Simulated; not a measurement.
# SiC (F-43m): scan of the energy under strain in Python

Aim: a scan of the energy under strain, for SiC (F-43m), run from a script.

All numbers are computed with an electronic-structure code through its Python package. Level of theory: DFT LDA, plane waves, PAW.

**1. The system**

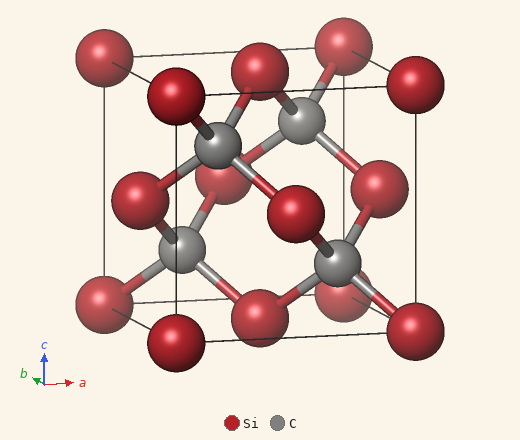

The structure that the script starts from, seen slightly off an axis (silicon red, carbon grey). The cell is the conventional one. Atoms on cell faces are repeated.

The script holds or builds the structure itself.

**2. Script**

strain_sic.py reads:

```python
"""Energy of SiC under biaxial strain, ions carried with the cell."""

import dft as az
import numpy as np

VECTORS = np.array([
    [0.0, 2.179, 2.179],
    [2.179, 0.0, 2.179],
    [2.179, 2.179, 0.0],
])
SITES = [
    ("Si", [0.0, 0.0, 0.0]),
    ("C", [0.25, 0.25, 0.25]),
]


def build(cell):
    crystal = az.Crystal(lattice=az.Lattice.of(cell))
    for symbol, position in SITES:
        crystal = crystal.atom(symbol, position)
    return crystal


def main() -> None:
    # clamped ions: the fractional positions stay as typed
    values = np.linspace(-0.02, 0.02, 5)
    energies = []
    for d in values:
        strain = np.diag([d, d, 0])
        cell = VECTORS @ (np.eye(3) + strain)
        base = (
            build(cell).calculation()
            .pseudopotentials("paw")
            .functional(az.Functional.LDA)
            .occupations("fermi_dirac", width=0.02)
            .basis(520)
            .kpoints(8, 8, 8)
        )
        r = base.run(threads=1).report
        energies.append(r["free_energy_ev"] / len(SITES))
        print(f"d = {d:+.4f}  F = {energies[-1]:.5f} eV/atom")
    energies = np.array(energies)

    for value, e in zip(values, energies):
        print(f"strain {value:7.3f}   E - Emin = {1000 * (e - energies.min()):9.3f} meV/atom")
    curvature = 2 * np.polyfit(values, energies, 3)[1]
    volume = abs(np.linalg.det(VECTORS)) / len(SITES)
    print(f"d2E/dd2 over the volume: {curvature / volume * 160.21766:.1f} GPa")


if __name__ == "__main__":
    main()
```

**3. The calls as engine input**

The package turns the script's settings into the engine's input (first run):

```yaml
crystal:
  lattice:
    - [0.0, 2.13542, 2.179]
    - [2.13542, 0.0, 2.179]
    - [2.13542, 2.13542, 0.0]
  atoms:
    - { symbol: Si, position: [0.0, 0.0, 0.0] }
    - { symbol: C, position: [0.25, 0.25, 0.25] }
basis:
  ecutwfc: 520.0
kpoints:
  mp_grid:
    grid: [8, 8, 8]
hamiltonian:
  xc: lda
  pseudopotentials:
    kind: paw
scf:
  occupations:
    method: fermi_dirac
    width: 0.02
```

**4. Running it**

Run with:

```sh
python strain_sic.py
```

The program printed:

```text
d = -0.0200  F = -426.09658 eV/atom
d = -0.0100  F = -426.10135 eV/atom
d = +0.0000  F = -426.09904 eV/atom
d = +0.0100  F = -426.09007 eV/atom
d = +0.0200  F = -426.07482 eV/atom
strain  -0.020   E - Emin =     4.773 meV/atom
strain  -0.010   E - Emin =     0.000 meV/atom
strain   0.000   E - Emin =     2.309 meV/atom
strain   0.010   E - Emin =    11.284 meV/atom
strain   0.020   E - Emin =    26.527 meV/atom
d2E/dd2 over the volume: 1033.1 GPa
```

It took 5.1 s on 1 thread of Arm Neoverse V2, shared host; peak memory 0.34 GiB.

**5. Inputs of later runs**

The engine's inputs for some of the other runs:

Run 3, against run 1:

```diff
@@ -3,3 +3,3 @@
-    - [0.0, 2.13542, 2.179]
-    - [2.13542, 0.0, 2.179]
-    - [2.13542, 2.13542, 0.0]
+    - [0.0, 2.179, 2.179]
+    - [2.179, 0.0, 2.179]
+    - [2.179, 2.179, 0.0]
```

Run 4, against run 1:

```diff
@@ -3,3 +3,3 @@
-    - [0.0, 2.13542, 2.179]
-    - [2.13542, 0.0, 2.179]
-    - [2.13542, 2.13542, 0.0]
+    - [0.0, 2.20079, 2.179]
+    - [2.20079, 0.0, 2.179]
+    - [2.20079, 2.20079, 0.0]
```

Run 5, against run 1:

```diff
@@ -3,3 +3,3 @@
-    - [0.0, 2.13542, 2.179]
-    - [2.13542, 0.0, 2.179]
-    - [2.13542, 2.13542, 0.0]
+    - [0.0, 2.22258, 2.179]
+    - [2.22258, 0.0, 2.179]
+    - [2.22258, 2.22258, 0.0]
```

**6. The engine's runs**

One row for each of the 5 runs:

| run | strain | energy from run 2 (meV/atom) | SCF cycles | CPU time (s) |
| --- | --- | --- | --- | --- |
| 1 | -0.020 | 4.77 | 6 | 0.99 |
| 2 | -0.010 | 0.00 | 6 | 0.92 |
| 3 | 0.000 | 2.31 | 6 | 0.51 |
| 4 | 0.010 | 11.28 | 6 | 0.97 |
| 5 | 0.020 | 26.53 | 6 | 1 |

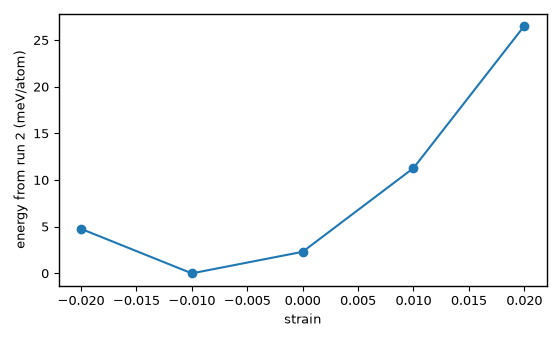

Energy against strain; lines join the points.

**7. Summary of results**

```
                  quantity           value
curvature under the strain      1033.1 GPa
             runs compared               5
           range of energy  26.53 meV/atom
      lowest point, strain          -0.010
```

In words: Against the unstrained cell the energy per atom changes by +2.46 meV at one end of the scan and +24.22 meV at the other, and its second derivative over the volume is 1033.1 GPa. Notes:
- The curvature belongs to this strain pattern and to the cell's stress; it equals a single elastic constant only for simple patterns.
- The ions keep their fractional positions (clamped ions).
